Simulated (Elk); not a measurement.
# Cost against accuracy in the optics of MoP, part 2 of 2

Settings are changed, step by step, from a base run on MoP.

Elk 11.2.3 (patched build); DFT, LDA, all-electron APW+lo, Dirac cores, scalar-relativistic bands, independent-particle optical response without local fields.

So far. Step 5 (Functional PBE): The Drude plasma energy along the first axis goes from 5.26 to 5.24 eV, at about the same cost with the bands' step included (this step alone took 4.9 s, against 4.8 s). Step 7 (Functional TB-mBJ): The Drude plasma energy along the first axis goes from 5.26 to 5.09 eV, at 4.8 times the base run's time with the bands' step included (this step alone took 5 s, against 4.8 s).

### Step 8. Ground state with TB-mBJ and spin-orbit coupling

This step: DFT, mBJ, all-electron APW+lo, Dirac cores, scalar-relativistic bands with second-variational spin-orbit coupling, ground state (Elk 11.2.3 (patched build)).

Input file elk.in:

```
tasks
  1
  120

xctype
  100 208 12

metagga
  .true.

nempty
  12

lorbcnd
  .true.

rgkmax
  7.0

spinorb
  .true.

cmagz
  .true.

swidth
  0.0018375

maxscl
  100

epsengy
  1e-05

sppath
  './'

avec
  6.090587299672 0.000000000000 0.000000000000
  -3.045293649836 5.274603325483 0.000000000000
  0.000000000000 0.000000000000 6.030116063681

atoms
  2
  'Mo.in'
  1
  0.000000000000 0.000000000000 0.000000000000   0.000 0.000 0.000
  'P.in'
  1
  0.333333333333 0.666666666667 0.500000000000   0.000 0.000 0.000

ngridk
  12 12 10
```

Run with:

```bash
$ OMP_NUM_THREADS=4 elk
```

Numbers of over 12 decimals in the logs are rounded to 6 here.

What it wrote:

```text
tins        :   0.8098943542E-20
 total moment                :   0.1024913398E-18

Tran-Blaha '09 constant c :    1.135929786

RMS change in Kohn-Sham potential (target) :   0.2259487420E-01 (   1000000.000    )
Absolute change in total energy (target)   :   0.8718827758E-04 (  0.1000000000E-04)

[... 1 loops left out ...]

┌─────────────────┐
│ Loop number : 4 │
└─────────────────┘

Energies :
 Fermi                       :     0.440189
 sum of occupied eigenvalues :     -2598.4551349300
[...]
total charge                :    57.00000000
 error                       :   0.1950153180E-02

Moments :
 interstitial                :  -0.8392099157E-19
 muffin-tins
  species : 1 (Mo)
   atom 1                    :  -0.2537891688E-20
  species : 2 (P)
   atom 1                    :   0.8130018846E-20
 total in muffin-tins        :   0.5592127157E-20
 total moment                :  -0.7832886441E-19

Tran-Blaha '09 constant c :    1.135929848

┌──────────────────────────────┐
│ Self-consistent loop stopped │
└──────────────────────────────┘

Warning : core states of species 2 leak from the muffin-tin :   0.5098656134E-03

Wrote STATE.OUT
[key lines of the parts left out:]
total energy                :     -4244.3982172222
```

The job ended after 4.5 min (4 threads of Arm Neoverse N1, shared host; peak memory 0.42 GiB).

This step gave:

| Quantity | Value |
| --- | --- |
| DOS at the Fermi level | 0.8262 states/eV/cell |
| total moment | -7.83e-20 μB |

### Step 9. Spin-orbit coupling, TB-mBJ

Does spin-orbit coupling matter here? It needs spinor wave functions, so it costs several times more.

This step: DFT, mBJ, all-electron APW+lo, Dirac cores, scalar-relativistic bands with second-variational spin-orbit coupling, independent-particle optical response without local fields (Elk 11.2.3 (patched build)).

Changes to elk.in since step 8:

```diff
@@ -1,4 +1,10 @@
 tasks
-  1
-  120
+  121
+
+optcomp
+  1 1
+  3 3
+
+intraband
+  .true.
 
@@ -26,9 +32,7 @@
 swidth
-  0.0018375
+  0.0055124
 
-maxscl
-  100
-
-epsengy
-  1e-05
+wplot
+  400 100 0
+  0.0 0.58799
```

Run with:

```bash
$ OMP_NUM_THREADS=4 elk
```

What it wrote:

```text
┌─────────────────────────────────┐
│ Elk code version 11.2.3 started │
└─────────────────────────────────┘

Info(readinput): parameters set by metagga option
 lmaxi : 2
 gmaxvr :    16.00000000
 nrmtscf :    3.000000000
 msmgmt : 4
 epspot :    1000000.000
 epsengy :   0.1000000000E-05
 rminall :   0.1000000000E-04

┌────────────────────┐
│ Current task : 121 │
└────────────────────┘

Warning(chksvso): spin-orbit splittings by the second variation are low [figures from our tests cut]: local-orbitals by j (lorbdm 7 and 8, zora) mend levels alone
Info(checkmt): changed muffin-tin radius of species 1 (Mo) from   2.6000 to   2.4819
Info(checkmt): changed muffin-tin radius of species 2 (P) from   2.2000 to   2.1001

Info(dielectric):
 dielectric tensor written to EPSILON_ij.OUT
 optical conductivity written to SIGMA_ij.OUT
 plasma frequency written to PLASMA_ij.OUT
 for components
  i = 1, j = 1
  i = 3, j = 3

┌──────────────────┐
│ Elk code stopped │
└──────────────────┘
```

It took 19 s on 4 threads; peak memory 0.04 GiB.

This step gave:

```
Drude plasma energy, first axis : 5.074 eV
```

TB-mBJ gaps from this build of Elk lie 0.1 to 0.25 eV off published all-electron values in test cases.

The Im ε, E ∥ x has structure finer than the step of the table below, so its rows give means over 1 eV, whole bins alone (the curve runs from 0.32 to 16.0 eV). Peaks (eV: height): functional TB-mBJ 0.9: 18.2, 2.2: 20.8, 6.4: 15.7; spin-orbit coupling, TB-mBJ 2.2: 20.7, 6.4: 15.6.

The runs together, line E ∥ x. Table of Im ε, E ∥ x by photon energy; means over each step:

```
photon energy (eV)  functional TB-mBJ  spin-orbit coupling, TB-mBJ
                 1               15.3                         15.2
                 2               15.5                         15.5
                 3               14.2                         14.1
                 4               8.37                         8.40
                 5               12.5                         12.6
                 6               14.7                         14.6
                 7               11.6                         11.6
                 8               5.92                         5.94
                 9               4.10                         4.10
                10               4.94                         4.93
                11               4.74                         4.74
                12               4.07                         4.07
                13               2.93                         2.93
                14               1.86                         1.85
                15               1.14                         1.14
```

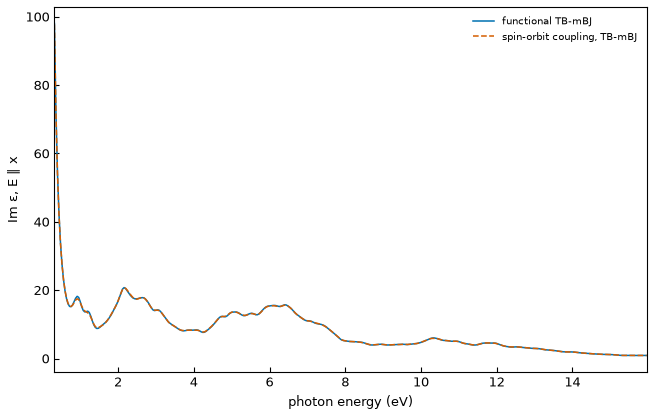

Im ε, E ∥ x against photon energy.

Against “functional TB-mBJ”: The Drude plasma energy along the first axis goes from 5.09 to 5.07 eV, at 1.5 times that run's time with the bands' step included (this step alone took 19 s, against 5 s).

### Step 10. The ladder

Times include the step that made the bands; memory is that of the last step alone.

Times are for 4 threads of Arm Neoverse N1, shared host. Results by setting:

```
no.                          run  Drude plasma energy, first axis (eV)     time  memory (GiB)
  1        independent particles                                 5.263     40 s          0.04
  2               functional PBE                                 5.239     46 s          0.04
  3            functional TB-mBJ                                 5.087  3.2 min          0.04
  4  spin-orbit coupling, TB-mBJ                                 5.074  4.8 min          0.04
```

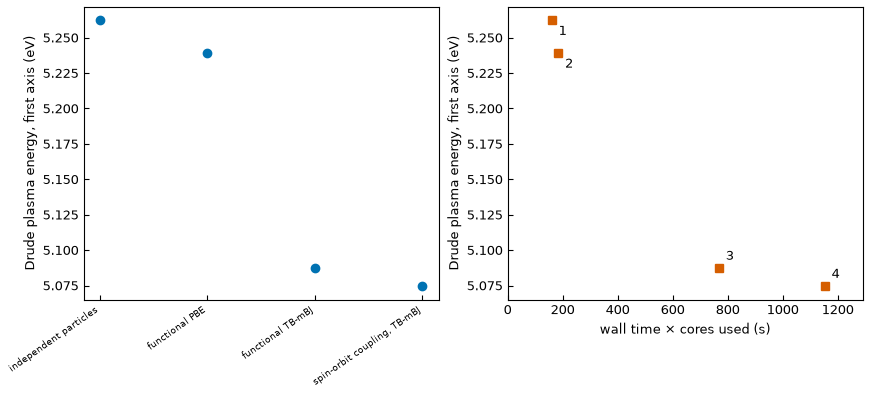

The series as plots; the last panel sets the first result against cost, with the runs numbered as in the table.

### Step 11. Summary of results

```yaml
drude_plasma_energy_first_axis: 5.26 eV
```

What this shows: The Drude plasma energy along the first axis moves most in “functional TB-mBJ” (-3 %). It changes by under 1 % in “functional PBE” and “spin-orbit coupling, TB-mBJ, against functional TB-mBJ”. Along x the bare Drude plasma energy is 5.3 eV; Re ε first rises through zero at 1.31 eV, far lower, because interband transitions screen the carriers. Im ε is 10.0 there, so the loss peak at that energy is weak. Across the runs of step 10 the Drude plasma energy, first axis runs from 5.07 eV (spin-orbit coupling, TB-mBJ) to 5.26 eV (independent particles), while the wall time spans a factor of 7.2. The carriers' damping of 0.15 eV is typed, not computed; at 0.8 eV the carriers give 41 % of Im ε along the first axis; the rest comes from the sum over bands, which at low energy also holds close bands and the noise of the mesh. In the base run the sum runs over mesh points 0.20 Å⁻¹ apart with no interpolation, so peaks are partly noise of the mesh, and the Drude plasma energy, a sum over the Fermi surface, isn't converged.

[Machine, clock and banner lines and Python warnings are left out of the logs.]

[Logs are printed without paths, hosts, clocks, repeated set-up lines and the standing remarks that a program may print on its own settings, such as how far it seeks lower states.]

[Hosts, paths, dates, database ids (printed as entryN), source tags and the programs' standing remarks are cut or masked in the printed files.]
